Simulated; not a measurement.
# KZnF3: maximally localised Wannier functions, part 2 of 3

Aim: build maximally localised Wannier functions for KZnF3 from several sets of trial orbitals, and check spreads and centres, and how well the models interpolate the bands. The runs, in order: PBE, anion s p, 4×4×4; PBE, anion s p, 6×6×6; PBE, anion p, 4×4×4; PBE, metal d and anion p, 4×4×4; PBE, metal d, 4×4×4; r2SCAN, anion s p, 4×4×4; r2SCAN, metal d and anion p, 4×4×4; r2SCAN, anion p, 4×4×4 (level, trial orbitals, Wannier mesh).

Plane waves, PAW.

### Step 5. PBE, metal d and anion p, 4×4×4

Contents of input.yaml:

```yaml
crystal:
  lattice:
    - [4.0461680383, 0.0, 0.0]
    - [0.0, 4.0461680383, 0.0]
    - [0.0, 0.0, 4.0461680383]
  atoms:
    - { symbol: K, position: [0.0, 0.0, 0.0] }
    - { symbol: Zn, position: [0.5, 0.5, 0.5] }
    - { symbol: F, position: [0.5, 0.5, 0.0] }
    - { symbol: F, position: [0.0, 0.5, 0.5] }
    - { symbol: F, position: [0.5, 0.0, 0.5] }
kpoints:
  mp_grid: { grid: [6, 6, 6] }
  band_path:
    path:
      - [[0.0, 0.0, 0.0], [-5.432937390392e-51, 0.5, 3.173257472519e-35], [0.5, 0.5, -1.110640115382e-34], [0.0, 0.0, 0.0], [0.5, 0.5, 0.5], [-5.432937390392e-51, 0.5, 3.173257472519e-35]]
      - [[0.5, 0.5, 0.5], [0.5, 0.5, -1.110640115382e-34]]
    npoints: 10
hamiltonian:
  xc: pbe
scf:
  occupations: { method: fixed }
  n_extra_bands: 6
output:
  forces: false
  stress: false
  eigenvalues: true
  wannier:
    kmesh: [4, 4, 4]
    projections: [{ species: Zn, l: d, shell: 3 }, { species: F, l: p, shell: 2 }]
    minimise: true
    write_hr: true
    conv_tol: 1.0e-08
    max_iter: 3000
```

Launch:

```
dft run input.yaml --threads 2 --pin off --max-ram 20275MiB --backend cpu --events-out ev --progress --plain --runs-dir out
```

The log of the run, shortened:

```text
scf.n_extra_bands = 6 over 21 filled bands (N_el = 42.0): the run solves 27 bands
[...]
Pseudopotentials: kind: paw
Pseudopotential: K, paw, valence charge 9, recommended cutoff 420 eV (normal), K.paw
Pseudopotential: Zn, paw, valence charge 12, recommended cutoff 420 eV (normal), Zn.paw
Pseudopotential: F, paw, valence charge 7, recommended cutoff 420 eV (normal), F.paw
Functional definition: PBE
[...]
SCF converged after 6 iterations
Free energy (F): -7286.252040 eV
[...]
E sigma→0 (E₀):  -7286.252040 eV
Fermi energy:    4.264432 eV
[...]
--- Band table (eV; the first three rows and the last of 20) ---
[... band rows left out ...]
[...]
Wannier search: line search 1 of at most 3000: gauge-dependent spread (as the search counts it) 0.0791783 Å², largest recent change 1.9e-2 Å² and fall left 6.3e-7 Å² against conv_tol 1.0e-8 Å², 0 stops escaped
```

Wall time 2.2 s (2 threads of AMD EPYC 7R13 (Zen 3), shared host); peak memory 0.55 GiB.

wannier.win names the bands that the functions span: 8-21 (counted from 1; 21 are filled).

The head of wannier.spreads.toml:

```toml
omega_i_ang2 = 7.454756128770931
omega_d_ang2 = 0.0000000000000000000000000013292631973049023
omega_od_ang2 = 0.07917676945012099
omega_total_ang2 = 7.533932898221052
least_projectability = 0.9095523679016808
b_vectors_match_mmn = true
n_iter = 7
converged = true
rejected_fitted_steps = 0
```

The functions (centres in Å, on-site energies from the top of the filled bands):

```
 n      x      y      z  spread (Å²)  on-site (eV)  nearest atoms  distance (Å)
 1  2.023  2.023  2.023        0.317        -3.032            Zn2          0.00
 2  2.023  2.023  2.023        0.315        -3.361            Zn2          0.00
 3  2.023  2.023  2.023        0.315        -3.361            Zn2          0.00
 4  2.023  2.023  2.023        0.317        -3.032            Zn2          0.00
 5  2.023  2.023  2.023        0.315        -3.361            Zn2          0.00
 6  2.023  2.023  0.000        0.702        -3.729             F3          0.00
 7  2.023  2.023  0.000        0.642        -2.336             F3          0.00
 8  2.023  2.023  0.000        0.642        -2.336             F3          0.00
 9  0.000  2.023  2.023        0.642        -2.336             F4          0.00
10  0.000  2.023  2.023        0.702        -3.729             F4          0.00
11  0.000  2.023  2.023        0.642        -2.336             F4          0.00
12  2.023  0.000  2.023        0.642        -2.336             F5          0.00
13  2.023  0.000  2.023        0.642        -2.336             F5          0.00
14  2.023  0.000  2.023        0.702        -3.729             F5          0.00
```

The largest hoppings ⟨m, 0|H|n, R⟩, one of each Hermitian pair (signs follow the phases of the functions):

```
m   n      R  distance (Å)  t (eV)
1   6  0 0 0          2.02  -1.028
1   6  0 0 1          2.02   1.028
4  14  0 0 0          2.02   0.890
4  14  0 1 0          2.02  -0.890
4  10  1 0 0          2.02   0.890
4  10  0 0 0          2.02  -0.890
1  14  0 1 0          2.02  -0.514
1  14  0 0 0          2.02   0.514
1  10  1 0 0          2.02  -0.514
1  10  0 0 0          2.02   0.514
3  12  0 1 0          2.02  -0.446
3  12  0 0 0          2.02   0.446
2   9  1 0 0          2.02  -0.446
2   9  0 0 0          2.02   0.446
```

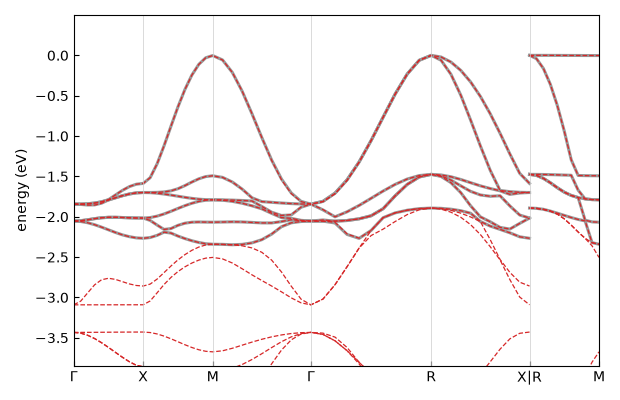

Computed bands near the gap (grey) and the bands interpolated from the model (red, dashed), from the top of the filled bands. Only the window of the computed bands is shown.

Along the path each interpolated band stays within 0.00, 0.00, 0.00, 0.00, 0.00, 0.00, 0.00, 0.00, 0.01, 0.00, 0.00, 0.00 and so on, 0.01 at most for the rest, eV of the nearest computed level, from the lowest band up.

### Step 6. PBE, metal d, 4×4×4

Changes to input.yaml since step 5:

```diff
@@ -29,3 +29,3 @@
     kmesh: [4, 4, 4]
-    projections: [{ species: Zn, l: d, shell: 3 }, { species: F, l: p, shell: 2 }]
+    projections: [{ species: Zn, l: d, shell: 3 }]
     minimise: true
```

Launch:

```
dft run input.yaml --threads 2 --pin off --max-ram 20275MiB --backend cpu --events-out ev --progress --plain --runs-dir out
```

The log of the run, shortened:

```text
scf.n_extra_bands = 6 over 21 filled bands (N_el = 42.0): the run solves 27 bands
[...]
Pseudopotentials: kind: paw
Pseudopotential: K, paw, valence charge 9, recommended cutoff 420 eV (normal), K.paw
Pseudopotential: Zn, paw, valence charge 12, recommended cutoff 420 eV (normal), Zn.paw
Pseudopotential: F, paw, valence charge 7, recommended cutoff 420 eV (normal), F.paw
Functional definition: PBE
[...]
SCF converged after 6 iterations
Free energy (F): -7286.252040 eV
[...]
E sigma→0 (E₀):  -7286.252040 eV
Fermi energy:    4.264432 eV
[...]
--- Band table (eV; the first three rows and the last of 20) ---
[... band rows left out ...]
[...]
Wannier search: line search 1 of at most 3000: gauge-dependent spread (as the search counts it) 0.1969773 Å², largest recent change 2.6e-2 Å² and fall left 1.1e-5 Å² against conv_tol 1.0e-8 Å², 0 stops escaped
```

Run time: 2.2 s. Hardware: 2 threads of AMD EPYC 7R13 (Zen 3), shared host; peak memory 0.54 GiB.

wannier.win, as written (k points left out):

```
! dft wannier90 interface
! projections by site (counted from 0) and shell: 1 3D
! states of the run's bands (counted from 1): combinations of 8-21
! their least projectability: 0.8022
num_bands = 5
num_wann  = 5
num_iter  = 2000
conv_tol = 1e-8
conv_window = 5
guiding_centres = true
write_hr = true

begin unit_cell_cart
Ang
  4.0461680383  0.0  0.0
  0.0  4.0461680383  0.0
  0.0  0.0  4.0461680383
end unit_cell_cart

begin atoms_frac
K  0.0  0.0  0.0
Zn  0.5  0.5  0.5
F  0.5  0.5  0.0
F  0.0  0.5  0.5
F  0.5  0.0  0.5
end atoms_frac

mp_grid = 4 4 4
```

wannier.win names the bands that the functions span: combinations of 8-21 (counted from 1; 21 are filled). Combinations are drawn from entangled bands, so such a model needn't follow any one band.

The head of wannier.spreads.toml:

```toml
omega_i_ang2 = 9.410151709502824
omega_d_ang2 = 0.00000000000000000000000017113283470846053
omega_od_ang2 = 0.19696585057355187
omega_total_ang2 = 9.607117560076375
least_projectability = 0.8022093678810565
b_vectors_match_mmn = true
n_iter = 7
converged = true
rejected_fitted_steps = 0
```

The functions (centres in Å, on-site energies from the top of the filled bands):

```
n      x      y      z  spread (Å²)  on-site (eV)  nearest atoms  distance (Å)
1  2.023  2.023  2.023        2.371        -3.720            Zn2          0.00
2  2.023  2.023  2.023        1.621        -3.838            Zn2          0.00
3  2.023  2.023  2.023        1.621        -3.838            Zn2          0.00
4  2.023  2.023  2.023        2.374        -3.719            Zn2          0.00
5  2.023  2.023  2.023        1.621        -3.838            Zn2          0.00
```

The largest hoppings ⟨m, 0|H|n, R⟩, one of each Hermitian pair (signs follow the phases of the functions):

```
m  n      R  distance (Å)  t (eV)
1  1  0 0 1          4.05   0.237
4  4  1 0 0          4.05   0.175
4  4  0 1 0          4.05   0.175
4  1  1 0 0          4.05  -0.107
1  4  1 0 0          4.05  -0.107
4  1  0 1 0          4.05   0.107
1  4  0 1 0          4.05   0.107
5  5  0 1 0          4.05   0.095
```

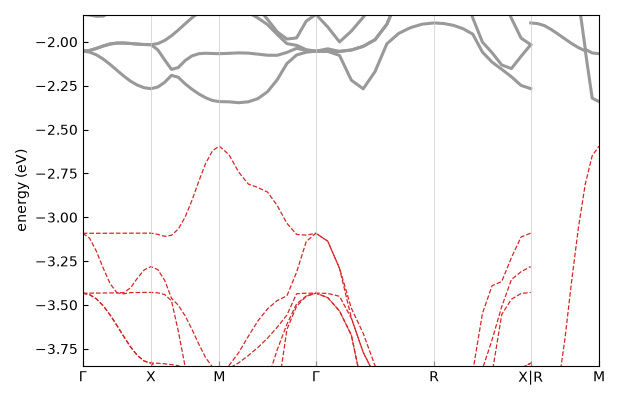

Computed bands near the gap (grey) and the bands interpolated from the model (red, dashed), from the top of the filled bands. Only the window of the computed bands is shown.

Along the path each interpolated band stays within 0.43, 0.43, 0.33, 0.33, 0.87 eV of the nearest computed level, from the lowest band up.

### Step 7. r2SCAN, anion s p, 4×4×4

Changes to input.yaml since step 6:

```diff
@@ -19,3 +19,3 @@
 hamiltonian:
-  xc: pbe
+  xc: r2scan
 scf:
@@ -29,3 +29,3 @@
     kmesh: [4, 4, 4]
-    projections: [{ species: Zn, l: d, shell: 3 }]
+    projections: [{ species: F, l: s, shell: 2 }, { species: F, l: p, shell: 2 }]
     minimise: true
@@ -34 +34,5 @@
     max_iter: 3000
+  write_density: true
+  write_potential: true
+  elf: true
+  volumetric_format: npy
```

Launch:

```
dft run input.yaml --threads 2 --pin off --max-ram 20275MiB --backend cpu --events-out ev --progress --plain --runs-dir out
```

The log of the run:

```text
scf.n_extra_bands = 6 over 21 filled bands (N_el = 42.0): the run solves 27 bands
Engine: dft, x86_64-unknown-linux-gnu
Pseudopotentials: kind: paw
Pseudopotential: K, paw, valence charge 9, recommended cutoff 500 eV (meta_gga), K.paw
Pseudopotential: Zn, paw, valence charge 12, recommended cutoff 500 eV (meta_gga), Zn.paw
Pseudopotential: F, paw, valence charge 7, recommended cutoff 500 eV (meta_gga), F.paw
Functional definition: r2SCAN
  parameter k0 = 0.174
  parameter k1 = 0.065
  parameter a1 = 4.9479
  exchange = r2scan_x(k0 = k0, k1 = k1, a1 = a1)
  correlation = r2scan_c
Crystal: 5 atoms, lattice volume = 66.242 Å³
Basis set: ecut = 500 eV, 1743 PW (Γ), exchange–correlation on 120×120×120 points (64 copies of the dense FFT grid, shifted against one another)
Bands: 27, of which v1, the nominal top of the filled ones, is band 21 counted from 1 (20 counted from 0)
Symmetry: 48 space group operations
Space group: Pm-3m (ITA 221), of the structure as read, at distance tolerance 4.0e-5 Å
k-points: 20 of 216
Non-local potential: K, projectors of the file, l = 0: 3, l = 1: 2, l = 2: 2
Non-local potential: Zn, projectors of the file, l = 0: 2, l = 1: 2, l = 2: 3, l = 3: 1
Non-local potential: F, projectors of the file, l = 0: 2, l = 1: 2, l = 2: 1
PAW form: soft (Blöchl's): semilocal exchange-correlation on the pseudo side does not see the compensation charge
PAW frozen core: K, regenerated for the run's functional (the file was generated under x = pbe(κ = 0.804, μ = 0.2195149727645171), c = pbe(β = 0.06672455060314922))
PAW frozen core: Zn, regenerated for the run's functional (the file was generated under x = pbe(κ = 0.804, μ = 0.2195149727645171), c = pbe(β = 0.06672455060314922))
PAW frozen core: F, regenerated for the run's functional (the file was generated under x = pbe(κ = 0.804, μ = 0.2195149727645171), c = pbe(β = 0.06672455060314922))
PAW one-centre angular grid: K, 302 points (default); XC on 160 Gauss nodes
PAW one-centre angular grid: Zn, 590 points (default); XC on 261 of its mesh's 2673 points in the sphere
PAW one-centre angular grid: F, 302 points (default); XC on 160 Gauss nodes
Initial density: superposition of atomic densities (neutral atoms: chi_scale 0, normalization atom), corrected by the library's trained network
Initial wavefunctions: pseudopotential atomic-orbital guess
Functional: x = r2scan, c = r2scan; τ floored in thin density (d = 2e-4 eV/Å³)
SCF iter   1: F=—  HF=-7302.848266 eV  |F-HF|=—  |Δ(HF+E_count)|=         —  Δρ=1.29e-2  dr2=6.10e-2  dr2_τ=8.36e-2  ethr=1.77e-3  ⟨swp⟩=4.7  Hψ=2266  notcnv=0  defer=58
preconditioner: auto → Resta (q_TF=auto, 2.529 Å⁻¹)  ε∞=3.5  [insulator: Δε(μ)=4.839 eV  Ē_g=18.865 eV  n_scr=18 (ndim 8)  ℏωp=29.6 eV  f_vac=0.049  ε∞_Penn≈3.5]
SCF iter   2: F=—  HF=-7302.897208 eV  |F-HF|=—  |Δ(HF+E_count)|=   4.89e-2  Δρ=3.93e-3  dr2=5.89e-3  dr2_τ=8.60e-4  ethr=1.45e-4  ⟨swp⟩=2.0  Hψ=1112  notcnv=0  defer=63
SCF iter   3: F=—  HF=-7302.896262 eV  |F-HF|=—  |Δ(HF+E_count)|=   9.46e-4  Δρ=2.88e-3  dr2=2.37e-3  dr2_τ=1.76e-4  ethr=1.40e-5  ⟨swp⟩=2.0  Hψ=815  notcnv=0  defer=73
SCF iter   4: F=—  HF=-7302.895744 eV  |F-HF|=—  |Δ(HF+E_count)|=   5.18e-4  Δρ=4.36e-4  dr2=1.32e-4  dr2_τ=2.05e-5  ethr=5.63e-6  ⟨swp⟩=2.0  Hψ=768  notcnv=0  defer=74
SCF iter   5: F=—  HF=-7302.895711 eV  |F-HF|=—  |Δ(HF+E_count)|=   3.34e-5  Δρ=1.77e-4  dr2=1.07e-5  dr2_τ=1.98e-6  ethr=3.14e-7  ⟨swp⟩=2.0  Hψ=854  notcnv=0  defer=70
SCF iter   6: F=—  HF=-7302.895716 eV  |F-HF|=—  |Δ(HF+E_count)|=   5.75e-6  Δρ=3.52e-5  dr2=8.82e-7  dr2_τ=1.12e-7  ethr=2.54e-8  ⟨swp⟩=2.0  Hψ=848  notcnv=0  defer=38
SCF iter   7: F=-7302.895717 eV  HF=-7302.895717 eV  |F-HF|=1.94e-8  |Δ(HF+E_count)|=   5.93e-8  Δρ=5.60e-6  dr2=9.18e-9  dr2_τ=1.61e-9  ethr=2.38e-10  ⟨swp⟩=8.2  Hψ=2544  notcnv=0
SCF 1 converged in 7 iterations: F = -7302.895717 eV  dr2 = 9.18e-9
NSCF: frozen V_eff on 62 k-points
NSCF: frozen V_eff on 13 k-points
the Wannier pass solved 13 of the 64 points of its mesh, and has the states at the others by symmetry: states obtained by the crystal's operations at points that were solved too leave a residual of 2.25e-13 eV (read by the count's bands and the next), within 4.17e-6 eV
SCF converged after 7 iterations
Free energy (F): -7302.895717 eV
Harris-Foulkes:  -7302.895717 eV  (|F-HF|=1.94e-8)
Internal energy: -7302.895717 eV  (E = F + TS)
E sigma→0 (E₀):  -7302.895717 eV
Fermi energy:    3.780425 eV
--- Per-component energies (eV) ---
  E_band       = -181.077447
  E_kinetic    = 1010.448841
  E_local      = -4060.941694  (includes V_loc(G=0)·N_el)
  E_nonlocal   = 860.059246
  E_hartree    = 1608.851893
  E_xc         = -495.115784
  E_vxc        = -587.538251  (∫ρ·V_xc dr)
  E_paw        = -3256.775142  (= ΣΔE_a)
  E_vpaw       = -660.162362  (= ΣTr[D̂ρ^β])
  E_aug_tail   = 0.003204  (compensation charges beyond the density's cutoff)
  E_vtau       = 39.349724  (kinetic-family band-sum trace: ∫τ·v_τ [+ j·A + Jᵃ·Aᵃ] dr)
  E_ewald      = -2968.953302
  E_core_change = -0.472978  (= ΣΔE_core)
  E_smearing   = -0.000000  (= −TS)
  E_closure    = -0.000000  (closes the sum)
  Σ components = -7302.895717   (vs F -7302.895717, Δ=0.00e0)
--- Band table (eV; the first three rows and the last of 20) ---
  k-point 0: bands = ["-24.2964", "-19.0526", "-18.4530", "-18.4530", "-7.0182", "-7.0182", "-7.0182", "-0.4437", "-0.4437", "-0.4437", "0.3968", "0.3968", "0.3968", "0.7175", "0.7175", "1.5742", "1.5742", "1.5742", "1.8074", "1.8074", "1.8074", "8.4180", "13.1121", "13.1121", "14.1106", "15.5765", "15.5765"]
  k-point 1: bands = ["-24.2906", "-19.0219", "-18.4822", "-18.4513", "-7.0177", "-7.0067", "-7.0067", "-0.9218", "-0.4268", "-0.4268", "0.2845", "0.2845", "0.3978", "0.7177", "0.9152", "1.5212", "1.6186", "1.6186", "1.8312", "1.8312", "1.8737", "8.9445", "13.3397", "13.3401", "14.3671", "15.6020", "15.6020"]
  k-point 2: bands = ["-24.2790", "-18.9488", "-18.5525", "-18.4481", "-7.0166", "-6.9837", "-6.9837", "-1.5433", "-0.3683", "-0.3683", "0.0602", "0.0602", "0.3997", "0.7181", "0.8774", "1.4179", "1.6354", "1.6354", "1.9261", "1.9261", "2.1293", "10.2163", "13.3297", "13.8217", "15.3912", "15.6451", "15.6451"]
  k-point 19: bands = ["-24.2460", "-18.5997", "-18.5997", "-18.5997", "-7.1799", "-7.1799", "-7.1799", "-2.4743", "-1.5737", "-1.5737", "-0.5889", "-0.5889", "-0.5889", "1.8280", "1.8280", "1.8280", "2.1623", "2.1623", "2.1623", "3.7804", "3.7804", "13.0234", "13.0234", "13.0234", "15.0194", "17.0367", "17.0367"]
Wannier search: line search 1 of at most 3000: gauge-dependent spread (as the search counts it) 1.8755242 Å², largest recent change 9.1e-2 Å² and fall left 1.1e-4 Å² against conv_tol 1.0e-8 Å², 0 stops escaped
```

It took 4.2 s on 2 threads of AMD EPYC 7R13 (Zen 3), shared host; peak memory 0.66 GiB.

wannier.win names the bands that the functions span: 2-4, combinations of 8-21 (counted from 1; 21 are filled). Combinations are drawn from entangled bands, so such a model needn't follow any one band.

The head of wannier.spreads.toml:

```toml
omega_i_ang2 = 9.579836243739877
omega_d_ang2 = 0.00043734646040958
omega_od_ang2 = 1.049526048388158
omega_total_ang2 = 10.629799638588445
least_projectability = 0.8283420610073
b_vectors_match_mmn = true
n_iter = 58
converged = true
rejected_fitted_steps = 0
```

The functions (centres in Å, on-site energies from the top of the filled bands):

```
 n       x       y       z  spread (Å²)  on-site (eV)  nearest atoms  distance (Å)
 1   2.182   1.846   0.137        0.850        -7.575             F3          0.27
 2  -0.137   2.184   2.198        0.850        -7.577             F4          0.27
 3   1.849  -0.135   2.186        0.848        -7.565             F5          0.27
 4   2.054   1.997  -0.287        1.081        -8.270             F3          0.29
 5   1.767   1.978   0.068        0.804        -7.220             F3          0.27
 6   2.088   2.273   0.078        0.809        -7.264             F3          0.27
 7  -0.077   2.086   1.772        0.808        -7.260             F4          0.27
 8   0.287   2.054   2.050        1.081        -8.270             F4          0.29
 9  -0.069   1.768   2.071        0.804        -7.223             F4          0.27
10   1.973  -0.071   1.769        0.806        -7.233             F5          0.27
11   2.274  -0.077   2.084        0.808        -7.260             F5          0.27
12   1.998   0.288   2.052        1.082        -8.271             F5          0.29
```

Along the path each interpolated band stays within 0.01, 0.01, 0.00, 0.42, 0.81, 0.62, 0.48, 0.16, 0.09, 0.15, 0.72, 0.75 eV of the nearest computed level, from the lowest band up.

[end of part 2 of 3]
